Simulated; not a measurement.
**HgBr: geometry relaxation (part 1 of 2)**

The run: geometry relaxation of HgBr (I4/mmm, 4 atoms in the cell). Method and program: DFT r2SCAN, scalar-relativistic, plane waves, PAW, no spin polarisation.

The structure derives from an entry of the Crystallography Open Database.

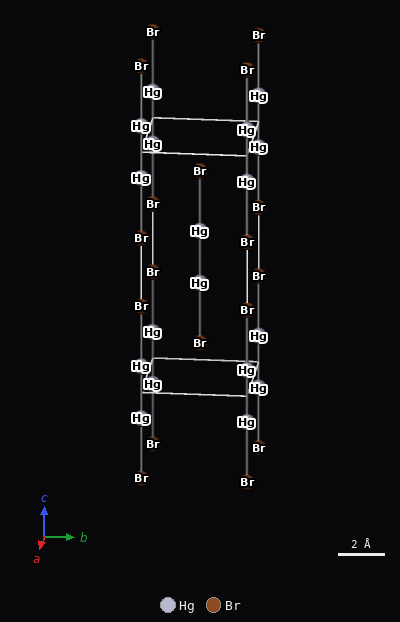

The input geometry (ball-and-stick view of the cell 2 times as large as that of the calculation, set on its symmetry axes, seen at an oblique angle).

Input file:
```yaml
crystal:
  lattice:
    - [-2.3299997684, 2.3299997684, 5.5599994473]
    - [2.3299997684, -2.3299997684, 5.5599994473]
    - [2.3299997684, 2.3299997684, -5.5599994473]
  atoms:
    - { symbol: Hg, position: [0.108, 0.108, 0.0] }
    - { symbol: Hg, position: [0.892, 0.892, 0.0] }
    - { symbol: Br, position: [0.358, 0.358, 0.0] }
    - { symbol: Br, position: [0.642, 0.642, 0.0] }
basis:
  ecutwfc: 500
  ecutrho_ratio: 4
kpoints:
  mp_grid: { grid: [10, 10, 10] }
hamiltonian:
  xc: r2scan
scf:
  occupations: { method: gaussian, width: 0.05 }
output:
  forces: true
  stress: true
  eigenvalues: true
relax:
  f_tol: 0.02
  max_steps: 40
  cell: { stress_tol: 0.2, fix: [volume] }
```

Hardware: 4 threads of AMD EPYC (Zen 3), 32 GiB of memory available, shared host.

Command:
```bash
dft run input.yaml --threads 4 --pin off --max-ram 9216MiB --backend cpu --events-out ev --progress --plain --runs-dir out
```

What the program printed:
```
Engine: dft, x86_64-unknown-linux-gnu
Pseudopotentials: kind: paw
Pseudopotential: Hg, paw, valence charge 20, recommended cutoff 500 eV (meta_gga), Hg.paw
Pseudopotential: Br, paw, valence charge 7, recommended cutoff 500 eV (meta_gga), Br.paw
Functional definition: r2SCAN
  parameter k0 = 0.174
  parameter k1 = 0.065
  parameter a1 = 4.9479
  exchange = r2scan_x(k0 = k0, k1 = k1, a1 = a1)
  correlation = r2scan_c
Crystal: 4 atoms, lattice volume = 120.739 Å³
Basis set: ecut = 500 eV, 3045 PW (Γ), exchange–correlation on 192×192×192 points (64 copies of the dense FFT grid, shifted against one another)
Bands: 33, of which v1, the nominal top of the filled ones, is band 27 counted from 1 (26 counted from 0)
Symmetry: 16 space group operations
Space group: I4/mmm (ITA 139), of the structure as read, at distance tolerance 4.9e-5 Å
k-points: 102 of 1000
Non-local potential: Hg, projectors of the file, l = 0: 3, l = 1: 2, l = 2: 2, l = 3: 1
Non-local potential: Br, projectors of the file, l = 0: 2, l = 1: 2, l = 2: 2
PAW form: soft (Blöchl's): semilocal exchange-correlation on the pseudo side does not see the compensation charge
PAW frozen core: Hg, regenerated for the run's functional (the file was generated under x = pbe(κ = 0.804, μ = 0.2195149727645171), c = pbe(β = 0.06672455060314922))
PAW frozen core: Br, regenerated for the run's functional (the file was generated under x = pbe(κ = 0.804, μ = 0.2195149727645171), c = pbe(β = 0.06672455060314922))
PAW one-centre angular grid: Hg, 590 points (default); XC on 160 Gauss nodes
PAW one-centre angular grid: Br, 302 points (default); XC on 160 Gauss nodes
Initial density: superposition of atomic densities (neutral atoms: chi_scale 0, normalization atom), corrected by the library's trained network
Initial wavefunctions: pseudopotential atomic-orbital guess
Functional: x = r2scan, c = r2scan; τ floored in thin density (d = 2e-4 eV/Å³)
SCF iter   1: F=—  HF=-33242.958215 eV  |F-HF|=—  |Δ(HF+E_count)|=         —  Δρ=6.65e-3  dr2=4.23e-2  dr2_τ=3.93e-2  ethr=1.77e-3  ⟨swp⟩=7.3  Hψ=15849  notcnv=0  defer=6
preconditioner: auto → Resta (q_TF=auto, 2.386 Å⁻¹)  ε∞=4.4  [insulator: Δε(μ)=1.790 eV  Ē_g=11.288 eV  σ=0.050 eV  W_gap=1.00  n_scr=32 (ndim 8)  ℏωp=20.8 eV  f_vac=0.076  D(μ)=0.00/eV (n_scr^D=0)  ε∞_Penn≈4.4]
SCF iter   2: F=—  HF=-33242.958791 eV  |F-HF|=—  |Δ(HF+E_count)|=   5.76e-4  Δρ=3.10e-3  dr2=7.02e-3  dr2_τ=1.38e-3  ethr=7.83e-5  ⟨swp⟩=2.0  Hψ=6526  notcnv=0  defer=156
SCF iter   3: F=—  HF=-33242.959433 eV  |F-HF|=—  |Δ(HF+E_count)|=   6.42e-4  Δρ=7.94e-4  dr2=6.48e-4  dr2_τ=2.65e-5  ethr=1.30e-5  ⟨swp⟩=2.1  Hψ=5102  notcnv=0  defer=156
SCF iter   4: F=—  HF=-33242.959553 eV  |F-HF|=—  |Δ(HF+E_count)|=   1.20e-4  Δρ=1.46e-4  dr2=1.55e-5  dr2_τ=5.88e-6  ethr=1.20e-6  ⟨swp⟩=2.0  Hψ=4770  notcnv=0  defer=156
SCF iter   5: F=—  HF=-33242.959659 eV  |F-HF|=—  |Δ(HF+E_count)|=   1.06e-4  Δρ=4.56e-5  dr2=1.86e-6  dr2_τ=1.56e-7  ethr=2.88e-8  ⟨swp⟩=2.0  Hψ=5056  notcnv=0  defer=156
SCF iter   6: F=-33242.959661 eV  HF=-33242.959661 eV  |F-HF|=2.81e-8  |Δ(HF+E_count)|=   2.30e-6  Δρ=7.17e-6  dr2=6.41e-8  dr2_τ=7.72e-9  ethr=1.85e-10  ⟨swp⟩=9.1  Hψ=18674  notcnv=0
SCF 1 converged in 6 iterations: F = -33242.959661 eV  dr2 = 6.41e-8
  greatest PAW one-centre occupation: 1.001 electrons in one spin orbital (limit 2), on the Hg atom at site 1 (counted from 0), in its partial waves of l = 0
relax step   1: F+E_penalty+E_count = -33242.95966127 eV  Δ(F+E_penalty+E_count) = +0.000e0 eV  max|allowed force component| = 3.392e0 eV/Å  Δτ_max = 0.0000 Å  P = +1.531 GPa  Ω = 120.739 Å³  fix = [volume]  reactions: volume +1.531 GPa  (6 SCF iters, dr2 threshold 1.00e-7 eV, accepted)
Basis set: ecut = 500 eV, 3065 PW (Γ), exchange–correlation on 192×192×192 points (64 copies of the dense FFT grid, shifted against one another)
Initial density: handed on by an earlier stage of this run
Initial wavefunctions: those handed on with the density
iter 1 solved again at ethr=4.01e-4 eV; its pass at ethr=3.10e-3 eV (dr2=2.17e-1 eV) is discarded
SCF iter   1: F=—  HF=-33241.610953 eV  |F-HF|=—  |Δ(HF+E_count)|=         —  Δρ=1.51e-2  dr2=2.21e-1  dr2_τ=6.42e0  ethr=4.01e-4  ⟨swp⟩=1.5  Hψ=17811  notcnv=0
preconditioner: auto → Resta (q_TF=auto, 2.386 Å⁻¹)  ε∞=4.4  [insulator: Δε(μ)=1.889 eV  Ē_g=11.288 eV  σ=0.050 eV  W_gap=1.00  n_scr=32 (ndim 8)  ℏωp=20.8 eV  f_vac=0.085  D(μ)=0.00/eV (n_scr^D=0)  ε∞_Penn≈4.4]
SCF iter   2: F=—  HF=-33243.345472 eV  |F-HF|=—  |Δ(HF+E_count)|=    1.73e0  Δρ=6.51e-3  dr2=3.29e-2  dr2_τ=9.73e-3  ethr=4.01e-4  ⟨swp⟩=3.0  Hψ=7213  notcnv=0
SCF iter   3: F=—  HF=-33243.343762 eV  |F-HF|=—  |Δ(HF+E_count)|=   1.71e-3  Δρ=3.64e-3  dr2=1.09e-2  dr2_τ=9.04e-4  ethr=6.09e-5  ⟨swp⟩=1.1  Hψ=4192  notcnv=0  defer=32
SCF iter   4: F=—  HF=-33243.343440 eV  |F-HF|=—  |Δ(HF+E_count)|=   3.23e-4  Δρ=4.40e-4  dr2=2.98e-4  dr2_τ=2.55e-5  ethr=2.02e-5  ⟨swp⟩=2.0  Hψ=5009  notcnv=0  defer=32
SCF iter   5: F=—  HF=-33243.343601 eV  |F-HF|=—  |Δ(HF+E_count)|=   1.62e-4  Δρ=1.54e-4  dr2=3.71e-5  dr2_τ=5.21e-6  ethr=5.51e-7  ⟨swp⟩=2.0  Hψ=4959  notcnv=0  defer=32
SCF iter   6: F=—  HF=-33243.343614 eV  |F-HF|=—  |Δ(HF+E_count)|=   1.24e-5  Δρ=3.81e-5  dr2=2.26e-6  dr2_τ=2.05e-7  ethr=6.88e-8  ⟨swp⟩=2.0  Hψ=4933  notcnv=0  defer=32
SCF iter   7: F=-33243.343615 eV  HF=-33243.343615 eV  |F-HF|=7.26e-8  |Δ(HF+E_count)|=   1.42e-6  Δρ=8.82e-6  dr2=1.17e-7  dr2_τ=1.18e-8  ethr=7.41e-10  ⟨swp⟩=10.0  Hψ=17346  notcnv=0
SCF 2 converged in 7 iterations: F = -33243.343615 eV  dr2 = 1.17e-7
relax step   2: F+E_penalty+E_count = -33243.34361514 eV  Δ(F+E_penalty+E_count) = -3.840e-1 eV  max|allowed force component| = 1.234e0 eV/Å  Δτ_max = 0.1558 Å  P = +0.778 GPa  Ω = 120.739 Å³  energy of the carried Pulay correction = +1.935e-17 eV  fix = [volume]  reactions: volume +0.778 GPa  (7 SCF iters, dr2 threshold 4.00e-7 eV, accepted)
Basis set: ecut = 500 eV, 3057 PW (Γ), exchange–correlation on 192×192×192 points (64 copies of the dense FFT grid, shifted against one another)
iter 1 solved again at ethr=1.29e-4 eV; its pass at ethr=3.10e-3 eV (dr2=6.95e-2 eV) is discarded
SCF iter   1: F=—  HF=-33242.859878 eV  |F-HF|=—  |Δ(HF+E_count)|=         —  Δρ=8.43e-3  dr2=7.04e-2  dr2_τ=1.68e0  ethr=1.29e-4  ⟨swp⟩=2.1  Hψ=18389  notcnv=0
preconditioner: auto → Resta (q_TF=auto, 2.386 Å⁻¹)  ε∞=4.4  [insulator: Δε(μ)=2.308 eV  Ē_g=11.319 eV  σ=0.050 eV  W_gap=1.00  n_scr=32 (ndim 8)  ℏωp=20.8 eV  f_vac=0.083  D(μ)=0.00/eV (n_scr^D=0)  ε∞_Penn≈4.4]
SCF iter   2: F=—  HF=-33243.404062 eV  |F-HF|=—  |Δ(HF+E_count)|=   5.44e-1  Δρ=3.33e-3  dr2=3.96e-3  dr2_τ=2.66e-3  ethr=1.29e-4  ⟨swp⟩=3.0  Hψ=7136  notcnv=0
SCF iter   3: F=—  HF=-33243.405860 eV  |F-HF|=—  |Δ(HF+E_count)|=   1.80e-3  Δρ=1.83e-3  dr2=1.34e-3  dr2_τ=2.81e-4  ethr=7.34e-6  ⟨swp⟩=2.1  Hψ=5691  notcnv=0
SCF iter   4: F=—  HF=-33243.406640 eV  |F-HF|=—  |Δ(HF+E_count)|=   7.80e-4  Δρ=1.99e-4  dr2=5.74e-5  dr2_τ=5.87e-6  ethr=2.48e-6  ⟨swp⟩=2.2  Hψ=5189  notcnv=0
SCF iter   5: F=—  HF=-33243.406726 eV  |F-HF|=—  |Δ(HF+E_count)|=   8.58e-5  Δρ=9.00e-5  dr2=9.48e-6  dr2_τ=4.94e-7  ethr=1.06e-7  ⟨swp⟩=2.0  Hψ=5226  notcnv=0
SCF iter   6: F=—  HF=-33243.406729 eV  |F-HF|=—  |Δ(HF+E_count)|=   2.78e-6  Δρ=1.92e-5  dr2=4.45e-7  dr2_τ=1.04e-7  ethr=1.76e-8  ⟨swp⟩=2.1  Hψ=5257  notcnv=0
SCF iter   7: F=-33243.406729 eV  HF=-33243.406729 eV  |F-HF|=1.62e-8  |Δ(HF+E_count)|=   1.48e-7  Δρ=4.44e-6  dr2=2.68e-8  dr2_τ=1.84e-9  ethr=7.41e-10  ⟨swp⟩=6.8  Hψ=14825  notcnv=0
SCF 3 converged in 7 iterations: F = -33243.406729 eV  dr2 = 2.68e-8
relax step   3: F+E_penalty+E_count = -33243.40672918 eV  Δ(F+E_penalty+E_count) = -6.311e-2 eV  max|allowed force component| = 6.854e-2 eV/Å  Δτ_max = 0.0662 Å  P = +0.479 GPa  Ω = 120.739 Å³  energy of the carried Pulay correction = +9.676e-18 eV  fix = [volume]  reactions: volume +0.479 GPa  (7 SCF iters, dr2 threshold 4.00e-7 eV, accepted)
Basis set: ecut = 500 eV, 3073 PW (Γ), exchange–correlation on 192×192×192 points (64 copies of the dense FFT grid, shifted against one another)
iter 1 solved again at ethr=6.70e-6 eV; its pass at ethr=3.10e-3 eV (dr2=3.62e-3 eV) is discarded
SCF iter   1: F=—  HF=-33243.380269 eV  |F-HF|=—  |Δ(HF+E_count)|=         —  Δρ=1.78e-3  dr2=3.76e-3  dr2_τ=6.57e-2  ethr=6.70e-6  ⟨swp⟩=2.0  Hψ=19171  notcnv=0
preconditioner: auto → Resta (q_TF=auto, 2.386 Å⁻¹)  ε∞=4.4  [insulator: Δε(μ)=2.200 eV  Ē_g=11.323 eV  σ=0.050 eV  W_gap=1.00  n_scr=32 (ndim 8)  ℏωp=20.8 eV  f_vac=0.083  D(μ)=0.00/eV (n_scr^D=0)  ε∞_Penn≈4.4]
SCF iter   2: F=—  HF=-33243.414183 eV  |F-HF|=—  |Δ(HF+E_count)|=   3.39e-2  Δρ=8.76e-4  dr2=3.74e-4  dr2_τ=1.13e-4  ethr=6.70e-6  ⟨swp⟩=2.0  Hψ=6528  notcnv=0
SCF iter   3: F=—  HF=-33243.414478 eV  |F-HF|=—  |Δ(HF+E_count)|=   2.95e-4  Δρ=4.71e-4  dr2=1.26e-4  dr2_τ=1.36e-5  ethr=6.93e-7  ⟨swp⟩=2.0  Hψ=5222  notcnv=0
SCF iter   4: F=—  HF=-33243.414547 eV  |F-HF|=—  |Δ(HF+E_count)|=   6.90e-5  Δρ=5.25e-5  dr2=3.68e-6  dr2_τ=9.91e-7  ethr=2.34e-7  ⟨swp⟩=2.0  Hψ=4959  notcnv=0
SCF iter   5: F=—  HF=-33243.414548 eV  |F-HF|=—  |Δ(HF+E_count)|=   1.52e-6  Δρ=2.19e-5  dr2=4.49e-7  dr2_τ=2.97e-8  ethr=7.41e-10  ⟨swp⟩=7.0  Hψ=17031  notcnv=0
SCF iter   6: F=-33243.414549 eV  HF=-33243.414549 eV  |F-HF|=6.39e-9  |Δ(HF+E_count)|=   3.76e-7  Δρ=4.05e-6  dr2=1.78e-8  dr2_τ=3.80e-9  ethr=7.41e-10  ⟨swp⟩=5.5  Hψ=13373  notcnv=0
SCF 4 converged in 6 iterations: F = -33243.414549 eV  dr2 = 1.78e-8
relax step   4: F+E_penalty+E_count = -33243.41454866 eV  Δ(F+E_penalty+E_count) = -7.819e-3 eV  max|allowed force component| = 1.552e-2 eV/Å  Δτ_max = 0.0301 Å  P = +0.714 GPa  Ω = 120.739 Å³  energy of the carried Pulay correction = +9.676e-18 eV  fix = [volume]  reactions: volume +0.714 GPa  (6 SCF iters, dr2 threshold 4.00e-7 eV, accepted)
iter 1 solved again at ethr=6.13e-7 eV; its pass at ethr=3.10e-3 eV (dr2=3.31e-4 eV) is discarded
SCF iter   1: F=—  HF=-33243.412209 eV  |F-HF|=—  |Δ(HF+E_count)|=         —  Δρ=3.97e-4  dr2=1.87e-4  dr2_τ=4.03e-3  ethr=6.13e-7  ⟨swp⟩=3.0  Hψ=18112  notcnv=0
preconditioner: auto → Resta (q_TF=auto, 2.386 Å⁻¹)  ε∞=4.4  [insulator: Δε(μ)=2.260 eV  Ē_g=11.335 eV  σ=0.050 eV  W_gap=1.00  n_scr=32 (ndim 8)  ℏωp=20.8 eV  f_vac=0.084  D(μ)=0.00/eV (n_scr^D=0)  ε∞_Penn≈4.4]
SCF iter   2: F=—  HF=-33243.414918 eV  |F-HF|=—  |Δ(HF+E_count)|=   2.71e-3  Δρ=1.98e-4  dr2=2.31e-5  dr2_τ=6.35e-6  ethr=3.46e-7  ⟨swp⟩=2.0  Hψ=6120  notcnv=0
SCF iter   3: F=—  HF=-33243.415016 eV  |F-HF|=—  |Δ(HF+E_count)|=   9.77e-5  Δρ=1.10e-4  dr2=8.10e-6  dr2_τ=8.29e-7  ethr=4.27e-8  ⟨swp⟩=2.0  Hψ=5257  notcnv=0
SCF iter   4: F=—  HF=-33243.415020 eV  |F-HF|=—  |Δ(HF+E_count)|=   3.62e-6  Δρ=1.37e-5  dr2=2.79e-7  dr2_τ=6.96e-8  ethr=1.50e-8  ⟨swp⟩=2.3  Hψ=5207  notcnv=0
SCF iter   5: F=-33243.415020 eV  HF=-33243.415020 eV  |F-HF|=2.10e-8  |Δ(HF+E_count)|=   1.05e-7  Δρ=5.84e-6  dr2=3.23e-8  dr2_τ=2.40e-9  ethr=3.45e-10  ⟨swp⟩=7.0  Hψ=14908  notcnv=0
SCF 5 converged in 5 iterations: F = -33243.415020 eV  dr2 = 3.23e-8
relax step   5: F+E_penalty+E_count = -33243.41501969 eV  Δ(F+E_penalty+E_count) = -4.710e-4 eV  max|allowed force component| = 4.230e-3 eV/Å  Δτ_max = 0.0044 Å  P = +0.859 GPa  Ω = 120.739 Å³  energy of the carried Pulay correction = +9.676e-18 eV  fix = [volume]  reactions: volume +0.859 GPa  (5 SCF iters, dr2 threshold 1.86e-7 eV, accepted)
Initial wavefunctions: pseudopotential atomic-orbital guess (no wavefunctions were taken with the density)
iter 1 solved again at ethr=5.42e-7 eV; its pass at ethr=3.10e-3 eV (dr2=2.92e-4 eV) is discarded
SCF iter   1: F=—  HF=-33243.414898 eV  |F-HF|=—  |Δ(HF+E_count)|=         —  Δρ=1.14e-4  dr2=3.69e-7  dr2_τ=9.34e-7  ethr=5.42e-7  ⟨swp⟩=3.7  Hψ=24093  notcnv=0
eigensolver tolerance schedule: the retry pair's looser diagonalisation over-reported the residual by 791.46 of it (diagonalisation noise at 0.16 of the residual, at the tolerance the schedule requests for it); recorded, not acted on — ethr = c·dr2/N_el stays at c = 1.0e-1
preconditioner: auto → Resta (q_TF=auto, 2.386 Å⁻¹)  ε∞=4.4  [insulator: Δε(μ)=2.266 eV  Ē_g=11.335 eV  σ=0.050 eV  W_gap=1.00  n_scr=32 (ndim 8)  ℏωp=20.8 eV  f_vac=0.084  D(μ)=0.00/eV (n_scr^D=0)  ε∞_Penn≈4.4]
SCF iter   2: F=—  HF=-33243.415079 eV  |F-HF|=—  |Δ(HF+E_count)|=   1.81e-4  Δρ=5.73e-5  dr2=9.58e-8  dr2_τ=1.60e-6  ethr=6.83e-10  ⟨swp⟩=3.1  Hψ=7321  notcnv=0
SCF iter   3: F=—  HF=-33243.415087 eV  |F-HF|=—  |Δ(HF+E_count)|=   7.96e-6  Δρ=1.91e-6  dr2=2.49e-9  dr2_τ=2.47e-9  ethr=1.77e-10  ⟨swp⟩=2.0  Hψ=5304  notcnv=0
SCF iter   4: F=-33243.415087 eV  HF=-33243.415087 eV  |F-HF|=6.77e-10  |Δ(HF+E_count)|=   8.33e-9  Δρ=7.75e-7  dr2=5.86e-10  dr2_τ=1.25e-10  ethr=1.19e-12  ⟨swp⟩=6.8  Hψ=15349  notcnv=0
SCF 6 converged in 4 iterations: F = -33243.415087 eV  dr2 = 5.86e-10
relax step   6: F+E_penalty+E_count = -33243.41508706 eV  Δ(F+E_penalty+E_count) = -6.737e-5 eV  max|allowed force component| = 4.269e-3 eV/Å  Δτ_max = 0.0000 Å  P = +0.858 GPa  Ω = 120.739 Å³  fix = [volume]  reactions: volume +0.858 GPa  stress off target by 2.49e-2 GPa on what of the cell is left free  SCF on the basis re-selected at this cell (its energy is not comparable with the rows above)  (4 SCF iters)
```

Timing: the r2SCAN fixed-volume relaxation behind this (4 atoms in its input) needed 94 s of wall time on 4 threads of AMD EPYC 7R43 (Zen 3). The machine was shared with other jobs. The program was a development build.
